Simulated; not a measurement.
# NiC2: the cost of one run

Method: DFT r2SCAN, scalar-relativistic, plane waves, PAW.

2 further runs of the same task are left out: 2 set aside as unsound or not needed.

### 1 The system as given

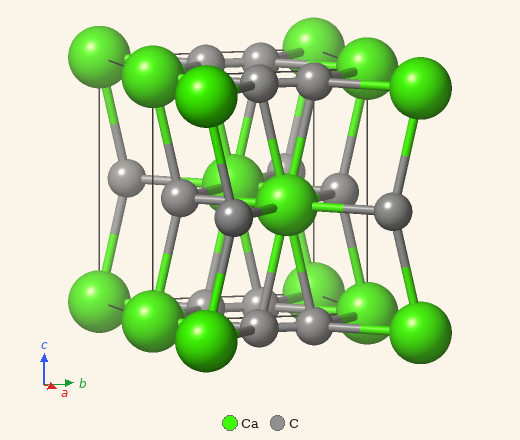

Start, viewed slightly off an axis; calcium green, carbon grey. 2×1×1 cells are drawn. Atoms on the faces are drawn again on the opposite ones. The cell drawn here is the conventional one.

As a file:

```cif
data_structure
_symmetry_space_group_name_H-M 'Immm'
_symmetry_Int_Tables_number 71
_cell_length_a 3.7783
_cell_length_b 4.8710
_cell_length_c 5.3298
_cell_angle_alpha 90.000
_cell_angle_beta 90.000
_cell_angle_gamma 90.000
_cell_volume 98.09
loop_
_atom_site_label
_atom_site_type_symbol
_atom_site_symmetry_multiplicity
_atom_site_Wyckoff_symbol
_atom_site_fract_x
_atom_site_fract_y
_atom_site_fract_z
_atom_site_occupancy
Ca1 Ca 2 a 0.00000 0.00000 0.00000 1
C1 C 4 h 0.00000 0.87183 0.50000 1
```

It goes back to an entry of the Materials Project, which need not be the stable form.

It is the result of an earlier relaxation at this level (volume 16.35 Å³/atom; gap on the mesh: 2.77 eV).

### 2 Swap Ca → Ni

NiC2 starts from the relaxed positions of CaC2, with all lengths scaled by 0.895, a guess from tabulated radii. Atoms that may carry a moment start with parallel spins.

### 3 Quick check of gap, pressure and forces (NiC2)

input.yaml

```yaml
crystal:
  lattice:
    - [-1.6914656932, 2.1806571535, 2.3860833965]
    - [1.6914656932, -2.1806571535, 2.3860833965]
    - [1.6914656932, 2.1806571535, -2.3860833965]
  atoms:
    - { symbol: Ni, position: [0.0, 0.0, 0.0], spin: 2.0 }
    - { symbol: C, position: [0.3718310088, 0.5, 0.8718310088] }
    - { symbol: C, position: [0.6281689912, 0.5, 0.1281689912] }
basis:
  ecutwfc: 500
kpoints:
  mp_grid: { grid: [6, 6, 6] }
hamiltonian:
  xc: r2scan
scf:
  occupations: { method: gaussian, width: 0.1 }
  lower_state_search: "off"
output:
  forces: true
  stress: true
  eigenvalues: true
  populations: true
magnetization:
  spin_polarized: true
```

Q: Estimate wall time and peak memory on 1 thread of an x86-64 CPU, shared host.

About 15 s, with a peak of 0.47 GiB.
